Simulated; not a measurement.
**Br_i (4-fold void) in CsBr (Pm-3m), charge −1**

Wanted: the geometry of Br_i (4-fold void) at charge −1 in CsBr (Pm-3m), and the states that it brings. We take a cell of 54 host atoms with 1 Br put in.

Calculated with an electronic-structure code; plane-wave PAW DFT, PBEsol; relaxation and single points of a defect supercell at fixed charge in a uniform background.

### Step 1. Starting point

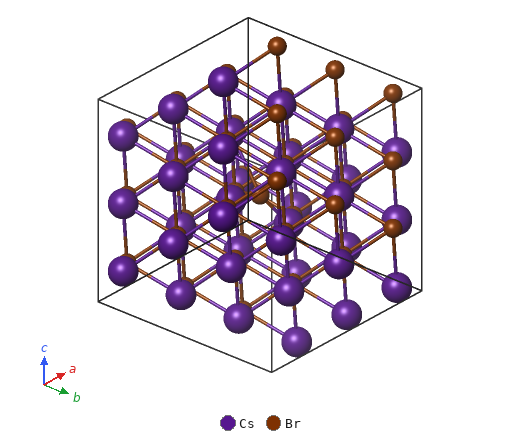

Start, viewed from a free direction; caesium purple, bromine brown. Some periodic images of atoms are drawn too.

The cell holds 55 atoms: 27 Cs and 28 Br. Cell: a = 12.728 Å, b = 12.728 Å, c = 12.728 Å, α = 90.0°, β = 90.0°, γ = 90.0°. It derives from CsBr (space group Pm-3m). Nearest the centre at fractional (0.667, 0.167, 0.750): Br55 at 0.00 Å, Cs47 at 2.37 Å, Br42 at 2.37 Å, Br24 at 2.37 Å, Cs41 at 2.37 Å, Cs43 at 3.82 Å, Br40 at 3.82 Å, Cs37 at 3.82 Å. The cell carries charge −1.

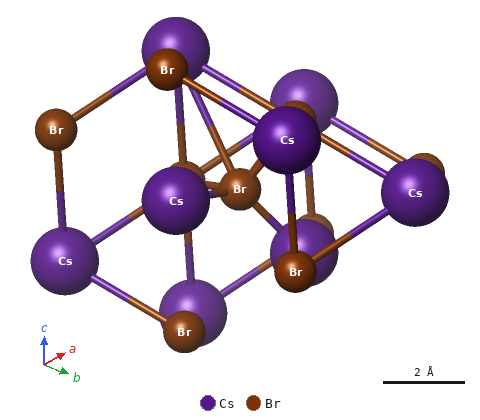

The atoms within 5 Å of the centre.

Known beforehand: the electronic dielectric constant, 2.98, and the static one, 12.13, from a response run on this crystal (DFPT, PBEsol) at that run's own cell.

The cell's shortest repeat is 12.7 Å.

### Step 2. Relaxation, PBEsol

Random displacements of about 0.05 Å break the site symmetry at the start, so that the relaxation can reach a distorted minimum if there is one. Forces are taken at one point at (¼, ¼, ¼). The cell holds 1 electron more than the neutral one, with a uniform background that keeps it neutral on the whole.

Contents of qm1.relax/input.yaml:

```yaml
crystal:
  lattice:
    - [12.72793179, 0.0, 0.0]
    - [0.0, 12.72793179, 0.0]
    - [0.0, 0.0, 12.72793179]
  atoms:
    - { symbol: Cs, position: [0.0, 0.0, 0.0] }
    - { symbol: Br, position: [0.16666667, 0.16666667, 0.16666667] }
    - { symbol: Cs, position: [0.0, 0.0, 0.33333333] }
    - { symbol: Br, position: [0.16666667, 0.16666667, 0.5] }
    - { symbol: Cs, position: [0.0, 0.0, 0.66666667] }
    - { symbol: Br, position: [0.16666667, 0.16666667, 0.83333333] }
    - { symbol: Cs, position: [0.0, 0.33333333, 0.0] }
    - { symbol: Br, position: [0.16666667, 0.5, 0.16666667] }
    - { symbol: Cs, position: [0.0, 0.33333333, 0.33333333] }
    - { symbol: Br, position: [0.16666667, 0.5, 0.5] }
    - { symbol: Cs, position: [0.0, 0.33333333, 0.66666667] }
    - { symbol: Br, position: [0.16666667, 0.5, 0.83333333] }
    - { symbol: Cs, position: [0.0, 0.66666667, 0.0] }
    - { symbol: Br, position: [0.16666667, 0.83333333, 0.16666667] }
    - { symbol: Cs, position: [0.0, 0.66666667, 0.33333333] }
    - { symbol: Br, position: [0.16666667, 0.83333333, 0.5] }
    - { symbol: Cs, position: [0.0, 0.66666667, 0.66666667] }
    - { symbol: Br, position: [0.16666667, 0.83333333, 0.83333333] }
    - { symbol: Cs, position: [0.33333333, 0.0, 0.0] }
    - { symbol: Br, position: [0.5, 0.16666667, 0.16666667] }
    - { symbol: Cs, position: [0.33333333, 0.0, 0.33333333] }
    - { symbol: Br, position: [0.5, 0.16666667, 0.5] }
    - { symbol: Cs, position: [0.33333333, 0.0, 0.66666667] }
    - { symbol: Br, position: [0.5, 0.16666667, 0.83333333] }
    - { symbol: Cs, position: [0.33333333, 0.33333333, 0.0] }
    - { symbol: Br, position: [0.5, 0.5, 0.16666667] }
    - { symbol: Cs, position: [0.33333333, 0.33333333, 0.33333333] }
    - { symbol: Br, position: [0.5, 0.5, 0.5] }
    - { symbol: Cs, position: [0.33333333, 0.33333333, 0.66666667] }
    - { symbol: Br, position: [0.5, 0.5, 0.83333333] }
    - { symbol: Cs, position: [0.33333333, 0.66666667, 0.0] }
    - { symbol: Br, position: [0.5, 0.83333333, 0.16666667] }
    - { symbol: Cs, position: [0.33333333, 0.66666667, 0.33333333] }
    - { symbol: Br, position: [0.5, 0.83333333, 0.5] }
    - { symbol: Cs, position: [0.33333333, 0.66666667, 0.66666667] }
    - { symbol: Br, position: [0.5, 0.83333333, 0.83333333] }
    - { symbol: Cs, position: [0.66666667, 0.0, 0.0] }
    - { symbol: Br, position: [0.83333333, 0.16666667, 0.16666667] }
    - { symbol: Cs, position: [0.66666667, 0.0, 0.33333333] }
    - { symbol: Br, position: [0.83333333, 0.16666667, 0.5] }
    - { symbol: Cs, position: [0.66666667, 0.0, 0.66666667] }
    - { symbol: Br, position: [0.83333333, 0.16666667, 0.83333333] }
    - { symbol: Cs, position: [0.66666667, 0.33333333, 0.0] }
    - { symbol: Br, position: [0.83333333, 0.5, 0.16666667] }
    - { symbol: Cs, position: [0.66666667, 0.33333333, 0.33333333] }
    - { symbol: Br, position: [0.83333333, 0.5, 0.5] }
    - { symbol: Cs, position: [0.66666667, 0.33333333, 0.66666667] }
    - { symbol: Br, position: [0.83333333, 0.5, 0.83333333] }
    - { symbol: Cs, position: [0.66666667, 0.66666667, 0.0] }
    - { symbol: Br, position: [0.83333333, 0.83333333, 0.16666667] }
    - { symbol: Cs, position: [0.66666667, 0.66666667, 0.33333333] }
    - { symbol: Br, position: [0.83333333, 0.83333333, 0.5] }
    - { symbol: Cs, position: [0.66666667, 0.66666667, 0.66666667] }
    - { symbol: Br, position: [0.83333333, 0.83333333, 0.83333333] }
    - { symbol: Br, position: [0.666667, 0.166667, 0.75] }
  host:
    repeats: [3, 3, 3]
    atoms:
      - { symbol: Cs, position: [0.0, 0.0, 0.0] }
      - { symbol: Br, position: [0.5, 0.5, 0.5] }
total_charge: -1
basis:
  ecutwfc: 420
  xc_grid: 2
hamiltonian:
  xc: pbesol
  pseudopotentials: { kind: paw, paw: { folder: soft_1 }, xc_functional: pbe }
kpoints:
  mp_grid: { grid: [1, 1, 1], shift: [0.25, 0.25, 0.25] }
scf:
  occupations: { method: fixed }
  max_iter: 100
output:
  forces: true
  charged_corrections:
    epsilon: 2.98
    static_epsilon: 12.13
    defect_position: [0.666667, 0.166667, 0.75]
relax:
  f_tol: 0.02
  max_steps: 80
  random_displacement: { amplitude: 0.05, seed: 607 }
checkpoint:
  write: "../qm1.relax.run"
  compress: false
  write_wavefunctions: true
  write_every: 100000
```

Command:

```
dft run input.yaml --threads 8 --pin off --max-ram 15073MiB --backend cpu --events-out ev --progress --plain --runs-dir out
```

Numbers of over 12 decimals in the logs are rounded to 6 here.

The program printed:

```text
[... repeated set-up lines and file paths are left out, and long positions are rounded to six places ...]
Engine: dft, aarch64-unknown-linux-gnu
Pseudopotentials: kind: paw
Pseudopotential: Cs, paw, valence charge 9, recommended cutoff 420 eV (normal), soft_1/Cs.paw
Pseudopotential: Br, paw, valence charge 7, recommended cutoff 420 eV (normal), soft_1/Br.paw
Functional definition: PBEsol
  exchange = pbesol_x
  correlation = pbesol_c
Crystal: 55 atoms, lattice volume = 2061.928 Å³
Basis set: ecut = 420 eV, 40339 PW (Γ), exchange–correlation on 180×180×180 points (8 copies of the dense FFT grid, shifted against one another)
Bands: 275, of which v1, the nominal top of the filled ones, is band 220 counted from 1 (219 counted from 0)
Symmetry: 1 space group operations
k-points: 1
Non-local potential: Cs, projectors of the file, l = 0: 3, l = 1: 2, l = 2: 2, l = 3: 2
Non-local potential: Br, projectors of the file, l = 0: 2, l = 1: 2, l = 2: 2
PAW form: soft (Blöchl's): semilocal exchange-correlation on the pseudo side does not see the compensation charge
PAW frozen core: Cs, regenerated for the run's functional, and the local potential with it (the file was generated under x = pbe(κ = 0.804, μ = 0.219515), c = pbe(β = 0.066725))
PAW frozen core: Br, regenerated for the run's functional, and the local potential with it (the file was generated under x = pbe(κ = 0.804, μ = 0.219515), c = pbe(β = 0.066725))
PAW one-centre angular grid: Cs, 194 points (default); XC on 64 Gauss nodes
PAW one-centre angular grid: Br, 110 points (default); XC on 64 Gauss nodes
Initial density: superposition of atomic densities (chi_scale 0.1, normalization cell, long waves kept (reshape's long-wave potential 0.21 eV rms))
Initial wavefunctions: pseudopotential atomic-orbital guess
Functional: x = pbesol(κ = 0.804, μ = 0.123457), c = pbesol(β = 0.046)
SCF iter   1: F=—  HF=-227537.894450 eV  |F-HF|=—  |Δ(HF+E_count)|=         —  Δρ=3.25e-2  dr2=6.33e1  ethr=3.10e-3  ⟨swp⟩=24.0  Hψ=1286  notcnv=0  defer=53
preconditioner: auto → Resta (q_TF=auto, 2.109 Å⁻¹)  ε∞=3.3  [insulator: Δε(μ)=0.009 eV  Ē_g=9.806 eV  n_scr=340 (ndim 8)  ℏωp=14.9 eV  f_vac=0.001  ε∞_Penn≈3.3]
SCF iter   2: F=—  HF=-227524.439094 eV  |F-HF|=—  |Δ(HF+E_count)|=    1.35e1  Δρ=1.16e-2  dr2=6.59e0  ethr=3.10e-3  ⟨swp⟩=8.0  Hψ=515  notcnv=0  defer=54
SCF iter   3: F=—  HF=-227522.423527 eV  |F-HF|=—  |Δ(HF+E_count)|=    2.02e0  Δρ=4.99e-3  dr2=1.11e0  ethr=1.50e-3  ⟨swp⟩=5.0  Hψ=500  notcnv=0  defer=53
SCF iter   4: F=—  HF=-227522.067960 eV  |F-HF|=—  |Δ(HF+E_count)|=   3.56e-1  Δρ=1.53e-3  dr2=8.53e-2  ethr=2.52e-4  ⟨swp⟩=6.0  Hψ=501  notcnv=0  defer=52
SCF iter   5: F=—  HF=-227522.074667 eV  |F-HF|=—  |Δ(HF+E_count)|=   6.71e-3  Δρ=3.22e-4  dr2=2.75e-3  ethr=1.94e-5  ⟨swp⟩=5.0  Hψ=396  notcnv=0  defer=54
SCF iter   6: F=—  HF=-227522.075771 eV  |F-HF|=—  |Δ(HF+E_count)|=   1.10e-3  Δρ=6.59e-5  dr2=1.93e-4  ethr=6.26e-7  ⟨swp⟩=3.0  Hψ=471  notcnv=0  defer=53
SCF iter   7: F=—  HF=-227522.075820 eV  |F-HF|=—  |Δ(HF+E_count)|=   4.90e-5  Δρ=1.73e-5  dr2=2.17e-5  ethr=4.38e-8  ⟨swp⟩=3.0  Hψ=419  notcnv=0  defer=53
SCF iter   8: F=-227522.075819 eV  HF=-227522.075820 eV  |F-HF|=1.35e-6  |Δ(HF+E_count)|=   1.92e-8  Δρ=5.96e-6  dr2=2.26e-6  ethr=2.27e-9  ⟨swp⟩=7.0  Hψ=909  notcnv=0
SCF 1 converged in 8 iterations: F = -227522.075819 eV  dr2 = 2.26e-6
  greatest PAW one-centre occupation: 0.954 electrons in one spin orbital (limit 2), on the Br atom at site 54 (counted from 0), in its partial waves of l = 0
relax step   1: F+E_penalty+E_count = -227522.07581886 eV  Δ(F+E_penalty+E_count) = +0.000e0 eV  max|allowed force component| = 7.559e0 eV/Å  Δτ_max = 0.0000 Å  (8 SCF iters, dr2 threshold 1.00e-5 eV, accepted)
[... the SCF cycles and remarks between the steps are left out from here to the last step ...]
relax step   2: F+E_penalty+E_count = -227526.64237960 eV  Δ(F+E_penalty+E_count) = -4.567e0 eV  max|allowed force component| = 4.658e0 eV/Å  Δτ_max = 0.1950 Å  (5 SCF iters, dr2 threshold 1.00e-4 eV, accepted)
relax step   3: F+E_penalty+E_count = -227528.96832721 eV  Δ(F+E_penalty+E_count) = -2.326e0 eV  max|allowed force component| = 2.587e0 eV/Å  Δτ_max = 0.1950 Å  (4 SCF iters, dr2 threshold 1.00e-4 eV, accepted)
relax step   4: F+E_penalty+E_count = -227530.30093154 eV  Δ(F+E_penalty+E_count) = -1.333e0 eV  max|allowed force component| = 1.241e0 eV/Å  Δτ_max = 0.1949 Å  (4 SCF iters, dr2 threshold 1.00e-4 eV, accepted)
relax step   5: F+E_penalty+E_count = -227531.01832758 eV  Δ(F+E_penalty+E_count) = -7.174e-1 eV  max|allowed force component| = 5.207e-1 eV/Å  Δτ_max = 0.2000 Å  (4 SCF iters, dr2 threshold 1.00e-4 eV, accepted)
relax step   6: F+E_penalty+E_count = -227531.23929308 eV  Δ(F+E_penalty+E_count) = -2.210e-1 eV  max|allowed force component| = 3.594e-2 eV/Å  Δτ_max = 0.1825 Å  (5 SCF iters, dr2 threshold 4.77e-5 eV, accepted)
relax step   7: F+E_penalty+E_count = -227531.23929395 eV  Δ(F+E_penalty+E_count) = -8.671e-7 eV  max|allowed force component| = 3.608e-2 eV/Å  Δτ_max = 0.0000 Å  (3 SCF iters, accepted)
relax step   8: F+E_penalty+E_count = -227531.24236521 eV  Δ(F+E_penalty+E_count) = -3.071e-3 eV  max|allowed force component| = 1.847e-2 eV/Å  Δτ_max = 0.0661 Å  (6 SCF iters, accepted)
SCF iter   1: F=—  HF=-227531.245797 eV  |F-HF|=—  |Δ(HF+E_count)|=         —  Δρ=3.21e-4  dr2=3.98e-3  ethr=8.45e-6  ⟨swp⟩=6.0  Hψ=559  notcnv=0  defer=53
SCF iter   2: F=—  HF=-227531.244819 eV  |F-HF|=—  |Δ(HF+E_count)|=   9.78e-4  Δρ=1.36e-4  dr2=5.96e-4  ethr=9.04e-7  ⟨swp⟩=3.0  Hψ=415  notcnv=0  defer=53
SCF iter   3: F=—  HF=-227531.244691 eV  |F-HF|=—  |Δ(HF+E_count)|=   1.28e-4  Δρ=2.86e-5  dr2=2.14e-5  ethr=1.36e-7  ⟨swp⟩=2.0  Hψ=394  notcnv=0  defer=46
SCF iter   4: F=—  HF=-227531.244142 eV  |F-HF|=—  |Δ(HF+E_count)|=   5.49e-4  Δρ=5.01e-6  dr2=9.39e-7  ethr=4.87e-9  ⟨swp⟩=2.0  Hψ=393  notcnv=0  defer=46
SCF iter   5: F=-227531.244143 eV  HF=-227531.244143 eV  |F-HF|=6.96e-9  |Δ(HF+E_count)|=   3.38e-7  Δρ=1.08e-6  dr2=4.05e-8  ethr=2.27e-11  ⟨swp⟩=5.0  Hψ=916  notcnv=0
SCF 9 converged in 5 iterations: F = -227531.244143 eV  dr2 = 4.05e-8
relax step   9: F+E_penalty+E_count = -227531.24414256 eV  Δ(F+E_penalty+E_count) = -1.777e-3 eV  max|allowed force component| = 3.517e-3 eV/Å  Δτ_max = 0.0243 Å  (5 SCF iters, accepted)
NSCF: frozen V_eff on 1 k-points
the band table was solved once a step of the walk had ended and its energy, with any forces and stress, was formed, with the checks that follow a solve (1409 applications of the Hamiltonian). They found nothing against the state; [...]
SCF converged after 5 iterations
Free energy (F): -227531.244143 eV
Harris-Foulkes:  -227531.244143 eV  (|F-HF|=6.96e-9)
Internal energy: -227531.244143 eV  (E = F + TS)
E sigma→0 (E₀):  -227531.244143 eV
Fermi energy:    5.009763 eV
--- Per-component energies (eV) ---
  E_band       = -1409.011887
  E_kinetic    = 7633.923061
  E_local      = -10347.209973  (includes V_loc(G=0)·N_el)
  E_nonlocal   = 2097.896080
  E_hartree    = 3202.954296
  E_xc         = -10311.990599
  E_vxc        = -6826.437554  (∫ρ·V_xc dr)
  E_paw        = -197915.386732  (= ΣΔE_a)
  E_vpaw       = -373.091783  (= ΣTr[D̂ρ^β])
  E_aug_tail   = -0.000129  (compensation charges beyond the density's cutoff)
  E_ewald      = -21897.906160
  E_core_change = 6.476013  (= ΣΔE_core)
  E_smearing   = -0.000000  (= −TS)
  E_closure    = 0.000000  (closes the sum)
  E_deformation_potential = -11.921044  (in the stress; not in F)
  Σ components = -227531.244143   (vs F -227531.244143, Δ=0.00e0)
--- Forces (eV/Å), atoms counted from 1 ---
  atom   1  Cs     0.00018209    -0.00060186     0.00065022
  atom   2  Br     0.00023289     0.00028946     0.00023741
  [... 19 atoms left out ...]
  atom  22  Br     0.00135946     0.00043369     0.00097285
  [... 1 atom left out ...]
  atom  24  Br     0.00194492     0.00215894    -0.00146760
  [... 12 atoms left out ...]
  atom  37  Cs     0.00076448     0.00146708     0.00061451
  [... 2 atoms left out ...]
  atom  40  Br    -0.00185455     0.00038593     0.00047932
  atom  41  Cs    -0.00126471    -0.00254658    -0.00146673
  atom  42  Br    -0.00067417     0.00163766     0.00171763
  atom  43  Cs     0.00039659    -0.00228190    -0.00025341
  [... 3 atoms left out ...]
  atom  47  Cs    -0.00133215     0.00098608    -0.00114395
  atom  48  Br     0.00024424    -0.00122061     0.00085149
  [... 6 atoms left out ...]
  atom  55  Br     0.00351715    -0.00250835    -0.00021762
  max |Σ_I F_I| component: 3.97e-5 eV/Å
--- Charged-cell corrections in eV (Makov–Payne, q = -1.000 e, ε = 12.130) ---
  F (periodic)     = -227531.244143  (uncorrected; the corrections below are reported, never added to it)
  E_corr1          = +0.132315  (monopole, q²α_M/2εL)
  F Makov-Payne    = -227531.111828  (F + E_corr1; no measured alignment; for a localised charge, not one spread in a band: unchecked)
  no potential alignment in this run, which stands beside a crystal: run the host's input off dft write-host-input, and read the two finished runs by dft place-levels (neither reads a slab, a wire or a sheet, whose cell leaves a vacuum)
--- Band table (eV) ---
  k-point 0: bands = ["-16.5624", "-16.4353", "-16.4099", "-16.3772", [... 267 left out ...] "10.2274", "10.2542", "10.2794", "10.3070"]
--- Relaxed structure (9 steps of the walk, 9 accepted, 0 SCFs on fresh bases) ---
  F+E_penalty+E_count = -227531.24414256 eV   max|allowed force component| = 3.517e-3 eV/Å
  atoms:
    - { symbol: Cs, position: [0.010918, -0.012144, 0.015983] }
    - { symbol: Br, position: [0.166537, 0.166203, 0.176354] }
    [... 19 atoms left out ...]
    - { symbol: Br, position: [0.497852, 0.166520, 0.493655] }
    [... 1 atom left out ...]
    - { symbol: Br, position: [0.444101, 0.165159, 0.877373] }
    [... 12 atoms left out ...]
    - { symbol: Cs, position: [0.666875, 0.010730, -0.019945] }
    [... 2 atoms left out ...]
    - { symbol: Br, position: [0.834698, 0.166525, 0.493277] }
    - { symbol: Cs, position: [0.665599, -0.034516, 0.628699] }
    - { symbol: Br, position: [0.891065, 0.165197, 0.880341] }
    - { symbol: Cs, position: [0.666888, 0.323037, -0.019175] }
    [... 3 atoms left out ...]
    - { symbol: Cs, position: [0.665586, 0.370053, 0.627449] }
    - { symbol: Br, position: [0.832598, 0.503817, 0.827664] }
    [... 6 atoms left out ...]
    - { symbol: Br, position: [0.669157, 0.168579, 0.760892] }
```

The job ended after 86 s (8 threads of Arm Neoverse V2, shared host; peak memory 3.2 GiB; 11 min of CPU time).

The steps of the relaxation:

```tsv
step	energy less that of the first step (eV)	largest force component (eV/Å)
1	0.0000	7.5594
2	-4.5666	4.6584
3	-6.8925	2.5871
4	-8.2251	1.2409
5	-8.9425	0.5207
6	-9.1635	0.0359
7	-9.1635	0.0361
8	-9.1665	0.0185
9	-9.1683	0.0035
```

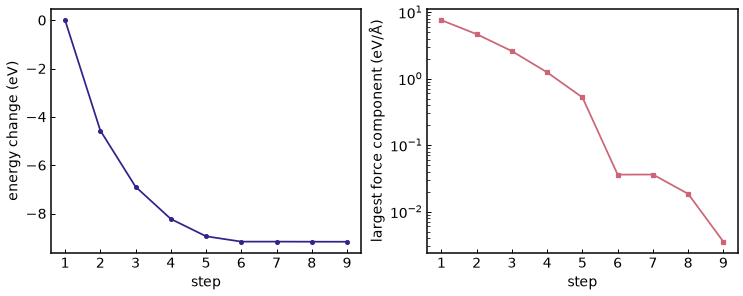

Energy and largest force along the relaxation.

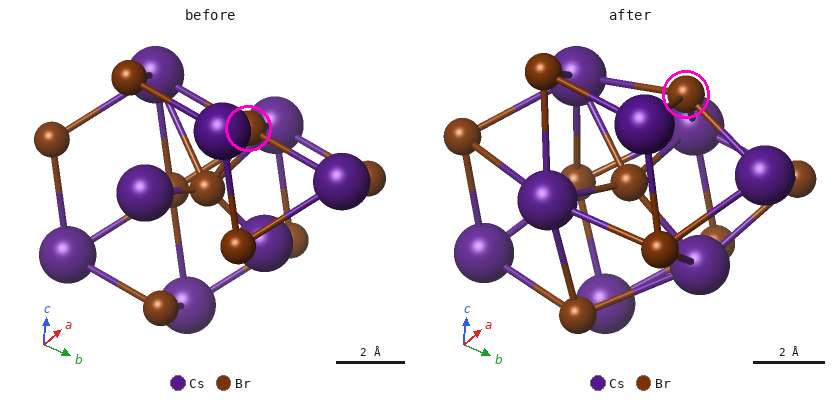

Before and after: the atoms that start within 5 Å of the centre. Br42, which moves most, is ringed if it is among them.

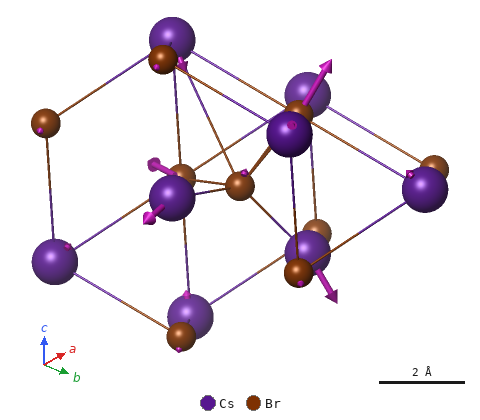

Displacements in the relaxation from the typed sites near the centre, exaggerated, the mean shift taken out; the longest in the cell stands for 0.95 Å.

The atoms that moved most (Å, from the sites as typed, ahead of the random displacement, the mean shift of all atoms taken out):

```tsv
atom	dx	dy	dz	length
Br42	0.738	-0.015	0.596	0.949
Br24	-0.709	-0.016	0.559	0.902
Cs47	-0.011	0.471	-0.501	0.688
Cs41	-0.011	-0.436	-0.485	0.653
Cs37	0.006	0.140	-0.256	0.292
Cs1	0.142	-0.151	0.201	0.289
Cs43	0.006	-0.128	-0.246	0.277
Cs7	0.139	0.136	0.193	0.274
```

The largest force component ends at 0.0035 eV/Å, within the tolerance of 0.02 eV/Å. The energy fell by 9.17 eV, counted from the randomly displaced start.

Neighbours of Br55 at the end:

```tsv
atom	distance (Å)
Cs47	3.076
Cs41	3.085
Br42	3.208
Br24	3.226
Cs43	3.421
Cs37	3.438
Br40	4.005
Br22	4.040
```

[end of part 1 of 2]

[Logs are printed without paths, hosts, clocks, repeated set-up lines and the standing remarks that a program may print on its own settings, such as how far it seeks lower states.]

[Hosts, paths, dates, database ids (printed as entryN), source tags and the programs' standing remarks are cut or masked in the printed files.]

[A defect's name tells the site on which it was built; relaxed atoms can leave that site.]

[For some hosts the program warned that the k-mesh of the response run may be too coarse for force constants and the static dielectric constant; such warnings are not shown here.]
